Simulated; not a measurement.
# Charge states of V_H in MgH₂

An H vacancy (V_H) in MgH₂ (Pbcn), in a supercell of 96 atoms. The total energies were computed with PBEsol. Zero on the horizontal axis is the valence edge.

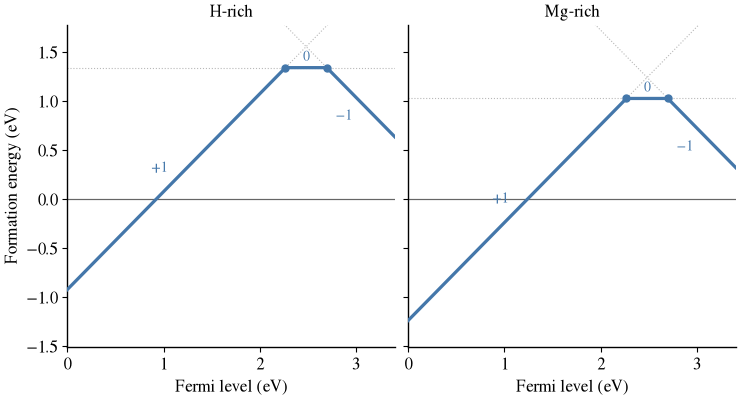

As the Fermi level rises through the gap, the lowest state goes +1 → 0 → −1. The transition levels are ε(+1/0) = 2.27 eV and ε(0/−1) = 2.69 eV, counted from the valence edge. Going from H-rich to Mg-rich conditions lowers all formation energies by 0.31 eV and leaves the transition levels where they are. Dotted lines continue the other charge states. Under H-rich and Mg-rich conditions the energy falls below zero for some positions of the Fermi level, where the crystal would take up the defect by itself. Compounds other than the host aren't considered in these limits. Charge states from +1 to −1 were run. Charged states carry corrections for the periodic images and the potential's zero, of up to 0.18 eV. The gap of 3.40 eV is that of PBEsol, which is as a rule too small; with a hybrid functional levels can move by an eV or more too. Whether MgH₂ takes this structure at room conditions isn't tested here.

Wall times in the study that this comes from, which may hold more runs than are used here, all on 4 threads of Arm Neoverse V1, shared host:

| run | level | formula | atoms | charge | k-mesh | cutoff | runs | wall time |
| --- | --- | --- | --- | --- | --- | --- | --- | --- |
| relaxation of atoms | PBEsol | Mg32H63 | 95 | -1 | 1×1×1 | 420 eV | 1 | 48 s |
| relaxation of atoms | PBEsol, spin-polarised | Mg32H63 | 95 | 0 | 1×1×1 | 420 eV | 1 | 77 s |
| relaxation of atoms | PBEsol | Mg32H63 | 95 | +1 | 1×1×1 | 420 eV | 1 | 42 s |
| relaxation of atoms | PBEsol | MgH2 | 24 | 0 | 2×1×2 | 420 eV | 1 | 2 s |
| SCF and bands | PBEsol | MgH2 | 12 | 0 | 6×5×6 | 420 eV | 2 | 11 s each |
| SCF, from a saved state | PBEsol | Mg32H63 | 95 | -1 | 2×2×2 | 420 eV | 1 | 87 s |
| SCF, from a saved state | PBEsol, spin-polarised | Mg32H63 | 95 | 0 | 2×2×2 | 420 eV | 2 | 2.4 to 2.5 min each |
| SCF and fields at the nuclei, from a saved state | PBEsol, spin-polarised | Mg32H63 | 95 | 0 | 2×2×2 | 420 eV | 1 | 2.7 min |
| SCF, from a saved state | PBEsol | Mg32H63 | 95 | +1 | 2×2×2 | 420 eV | 1 | 72 s |
| SCF | PBEsol | MgH2 | 24 | 0 | 4×2×4 | 420 eV | 1 | 1.5 s |
| place-levels (post-processing) | PBEsol | Mg32H63 | 95 | 0 | – | – | 1 | 0.4 s |

Each time is that of one step. Some steps read the files of earlier runs, which need not all be listed here.
